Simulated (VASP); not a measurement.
# Electronic density of states of Bi₂Se₃

Paraguanajuatite (Bi₂Se₃), trigonal, space group R3̄m (No. 166), with a = 4.163 Å and c = 29.948 Å. An r²SCAN calculation by VASP (9 × 9 × 9 k-points). Projections count the spheres around the atoms, so they don't add up to the total; percentages are shares of the projected part. Zero is the top of the valence band.

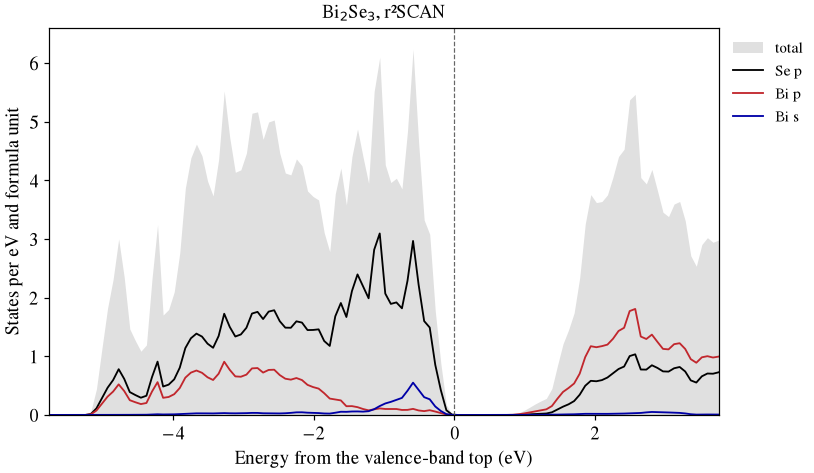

**Which shell makes up most of the top of the valence band?** Mostly Se p (82 %) with Bi s (13 %), counted over the uppermost 1 eV.

**Where in the plot is the highest peak of filled states, and what makes it?** Near −0.6 eV; mostly Se p (81 %) with Bi s (14 %).

**What are the lowest empty states made of?** A mix of Bi p (59 %) and Se p (28 %), counted over 1.5 eV from the edge.

r²SCAN as a rule gives too small a gap. Spin–orbit coupling is left out. It splits the 6p states of Bi by over 1 eV, which narrows such gaps, often by several tenths of an eV. The cell's volume is 6 % above the measured one.

Cost of the run (VASP, SCF and DOS, r2SCAN, Bi2Se3, 5 atoms, k-mesh 9×9×9, cutoff 400 eV): 21 min of wall time on 4 MPI ranks of Intel Xeon 6975P-C (Granite Rapids), shared host.
